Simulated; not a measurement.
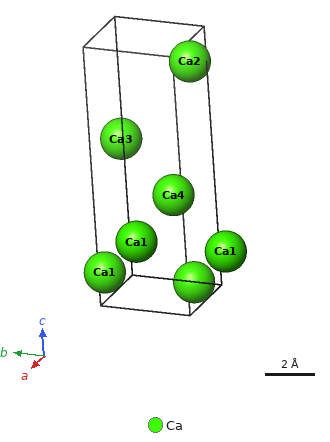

The structure (spheres-only view of the cell of the calculation, seen at an oblique angle; atoms are numbered from 1 in the order of the input). An atom can appear more than once, as a periodic image.

Ca: single-point calculation

- system: Ca (4 atoms in the cell)
- method: DFT PBEsol, scalar-relativistic, plane waves, PAW, no spin polarisation

The structure derives from a Materials Project entry. It belongs to a series of runs on one base structure; here: the crystal above the cut slid by 0.4167 of the vector 1 a1 + 1 a2 (6.120 Å). Figures and captions count atoms from 1; the log counts them from 0 in places.

### Input
```yaml
crystal:
  lattice:
    - [-2.1637610024, -2.1637610024, -2.1530447487]
    - [-2.1637610024, -2.1637610024, 2.1530447487]
    - [-10.4583224292, 6.8517655904, 0.0]
  atoms:
    - { symbol: Ca, position: [0.9479125, -0.0520875, 0.125] }
    - { symbol: Ca, position: [0.1353875, 0.1353875, 0.875] }
    - { symbol: Ca, position: [-0.2604375, -0.2604375, 0.625] }
    - { symbol: Ca, position: [0.3437375, 0.3437375, 0.375] }
basis:
  ecutwfc: 420
kpoints:
  mp_grid: { grid: [17, 17, 5] }
hamiltonian:
  xc: pbesol
scf:
  occupations: { method: gaussian, width: 0.15 }
output:
  forces: true
  stress: true
  eigenvalues: true
```

Run as:
```bash
dft run input.yaml --threads 2 --pin off --max-ram 5120MiB --backend cpu --events-out ev --progress --plain --runs-dir out
```

### The program's output
```
Engine: dft, x86_64-unknown-linux-gnu
Pseudopotentials: kind: paw
Pseudopotential: Ca, paw, valence charge 10, recommended cutoff 420 eV (normal), Ca.paw
Functional definition: PBEsol
  exchange = pbesol_x
  correlation = pbesol_c
Crystal: 4 atoms, lattice volume = 161.284 Å³
Basis set: ecut = 420 eV, 3165 PW (Γ), exchange–correlation on 54×54×180 points (8 copies of the dense FFT grid, shifted against one another)
Bands: 24, of which v1, the nominal top of the filled ones, is band 20 counted from 1 (19 counted from 0)
Symmetry: 4 space group operations
Space group: C2/m (ITA 12), of the structure as read, at distance tolerance 5.4e-5 Å
k-points: 387 of 1445
Non-local potential: Ca, projectors of the file, l = 0: 3, l = 1: 2, l = 2: 2
PAW form: soft (Blöchl's): semilocal exchange-correlation on the pseudo side does not see the compensation charge
PAW frozen core: Ca, regenerated for the run's functional, and the local potential with it (the file was generated under x = pbe(κ = 0.804, μ = 0.2195149727645171), c = pbe(β = 0.06672455060314922))
PAW one-centre angular grid: Ca, 110 points (default); XC on 64 Gauss nodes
Initial density: superposition of atomic densities (neutral atoms: chi_scale 0, normalization atom), corrected by the library's trained network
Initial wavefunctions: pseudopotential atomic-orbital guess
Functional: x = pbesol(κ = 0.804, μ = 0.12345679012345678), c = pbesol(β = 0.046)
SCF iter   1: F=—  HF=-7174.516167 eV  |F-HF|=—  |Δ(HF+E_count)|=         —  Δρ=2.86e-3  dr2=1.27e-1  ethr=1.77e-3  ⟨swp⟩=7.0  Hψ=43867  notcnv=0
preconditioner: auto → Kerker (q_TF=auto, 2.163 Å⁻¹)  [metal: Δε(μ)=0.000 eV  Ē_g=2.034 eV  σ=0.150 eV  W_gap=0.00  n_scr=30 (ndim 8)  ℏωp=8.3 eV  f_vac=0.000  D(μ)=4.98/eV (n_scr^D=42)]
SCF iter   2: F=—  HF=-7174.510695 eV  |F-HF|=—  |Δ(HF+E_count)|=   5.47e-3  Δρ=1.46e-3  dr2=3.34e-2  ethr=3.18e-4  ⟨swp⟩=1.0  Hψ=12387  notcnv=0
SCF iter   3: F=—  HF=-7174.508684 eV  |F-HF|=—  |Δ(HF+E_count)|=   2.01e-3  Δρ=3.18e-4  dr2=3.23e-4  ethr=8.35e-5  ⟨swp⟩=1.7  Hψ=9691  notcnv=0
SCF iter   4: F=—  HF=-7174.508706 eV  |F-HF|=—  |Δ(HF+E_count)|=   2.18e-5  Δρ=9.54e-5  dr2=4.77e-5  ethr=8.08e-7  ⟨swp⟩=2.0  Hψ=11038  notcnv=0
SCF iter   5: F=—  HF=-7174.508699 eV  |F-HF|=—  |Δ(HF+E_count)|=   6.82e-6  Δρ=2.71e-5  dr2=4.08e-6  ethr=1.19e-7  ⟨swp⟩=1.8  Hψ=10580  notcnv=0
SCF iter   6: F=—  HF=-7174.508699 eV  |F-HF|=—  |Δ(HF+E_count)|=   1.27e-7  Δρ=7.34e-6  dr2=1.19e-7  ethr=1.02e-8  ⟨swp⟩=2.3  Hψ=15389  notcnv=0
SCF iter   7: F=-7174.508699 eV  HF=-7174.508699 eV  |F-HF|=1.18e-8  |Δ(HF+E_count)|=   2.49e-9  Δρ=1.84e-6  dr2=1.94e-8  ethr=2.50e-10  ⟨swp⟩=6.7  Hψ=40414  notcnv=0
SCF 1 converged in 7 iterations: F = -7174.508699 eV  dr2 = 1.94e-8
  greatest PAW one-centre occupation: 0.996 electrons in one spin orbital (limit 2), on the Ca atom at site 3 (counted from 0), in its partial waves of l = 0
SCF converged after 7 iterations
Free energy (F): -7174.508699 eV
Harris-Foulkes:  -7174.508699 eV  (|F-HF|=1.18e-8)
Internal energy: -7174.450363 eV  (E = F + TS)
E sigma→0 (E₀):  -7174.479531 eV
Entropy (-TS):   -0.058336 eV (-14.584 meV/atom)
Fermi energy:    5.169439 eV
--- Per-component energies (eV) ---
  E_band       = -685.870728
  E_kinetic    = 1103.093376
  E_local      = -3361.347373  (includes V_loc(G=0)·N_el)
  E_nonlocal   = 259.135761
  E_hartree    = 1123.001496
  E_xc         = -537.465989
  E_vxc        = -673.442493  (∫ρ·V_xc dr)
  E_paw        = -3346.965943  (= ΣΔE_a)
  E_vpaw       = -259.313531  (= ΣTr[D̂ρ^β])
  E_aug_tail   = -0.000023  (compensation charges beyond the density's cutoff)
  E_ewald      = -2414.376844
  E_core_change = 0.475177  (= ΣΔE_core)
  E_smearing   = -0.058336  (= −TS)
  E_closure    = -0.000000  (closes the sum)
  Σ components = -7174.508699   (vs F -7174.508699, Δ=0.00e0)
--- Forces (eV/Å), atoms counted from 1 ---
  atom   1  Ca    -0.33540053     0.62288809    -0.00000000
  atom   2  Ca     0.33540053    -0.62288809     0.00000000
  atom   3  Ca    -0.00929334     0.00925318     0.00000000
  atom   4  Ca     0.00929334    -0.00925318    -0.00000000
  max |Σ_I F_I| component: 0.00e0 eV/Å
--- Stress (GPa, compression-positive) ---
        0.295773      -1.342834       0.000000
       -1.342834       1.470221       0.000000
        0.000000       0.000000      -1.215343
  P = ⅓ Tr σ = 0.1836 GPa (1.836 kbar)
--- Band table (eV; the first three rows and the last of 387) ---
  k-point 0: bands = ["-36.6509", "-36.6114", "-36.5672", "-36.5576", "-17.9313", "-17.6767", "-17.6524", "-17.6472", "-17.6265", "-17.6245", "-17.5965", "-17.5934", "-17.5715", "-17.5604", "-17.5578", "-17.5577", "1.0983", "2.1925", "2.2486", "4.3851", "5.2724", "6.2866", "6.6815", "6.7010"]
  k-point 1: bands = ["-36.6509", "-36.6114", "-36.5671", "-36.5577", "-17.9308", "-17.6887", "-17.6528", "-17.6327", "-17.6245", "-17.6232", "-17.5964", "-17.5950", "-17.5709", "-17.5653", "-17.5579", "-17.5578", "1.1451", "1.8343", "2.6677", "4.1344", "5.4761", "6.2584", "6.6168", "6.7964"]
  k-point 2: bands = ["-36.6509", "-36.6114", "-36.5669", "-36.5578", "-17.9299", "-17.7002", "-17.6535", "-17.6281", "-17.6207", "-17.6057", "-17.5977", "-17.5948", "-17.5795", "-17.5700", "-17.5580", "-17.5578", "1.2813", "1.5264", "3.1566", "3.6630", "5.7794", "6.1697", "6.5789", "6.7880"]
  k-point 386: bands = ["-36.6340", "-36.5955", "-36.5497", "-36.5426", "-17.9066", "-17.7777", "-17.7297", "-17.7159", "-17.7107", "-17.6866", "-17.6843", "-17.6550", "-17.6451", "-17.6284", "-17.6132", "-17.5594", "4.3593", "4.9747", "5.1352", "5.1962", "5.2033", "5.2110", "5.2886", "5.7507"]
```

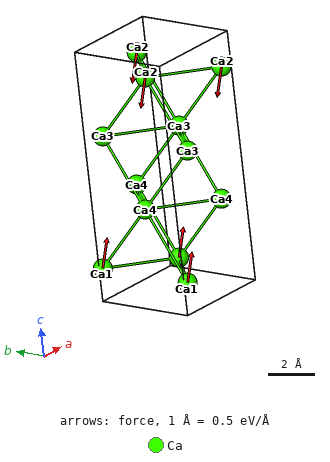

Forces on the atoms as red arrows (ball-and-stick view of the cell 2 times as large as that of the calculation, set on its symmetry axes, seen at an oblique angle; atoms are numbered from 1 in the order of the input); the smallest are left out. The largest act on Ca1, Ca2 (0.71 eV/Å). The geometry is not a stationary point of this energy.

### Summary

```tsv
quantity	value
outcome	converged
space group (tolerance 0.01 Å)	C2/m (12)
electrons treated	40
free energy	−7174.5087 eV
Fermi energy	5.169 eV
gap on the k-point mesh	none (metallic)
pressure	0.18 GPa
largest force (length of the vector)	0.707 eV/Å
hardware	2 threads of Intel Xeon @ 2.80GHz (Skylake/Cascade Lake), 24 GiB of memory available, shared host
wall time	26 s (CPU time 52 s)
peak memory	1.2 GiB
```
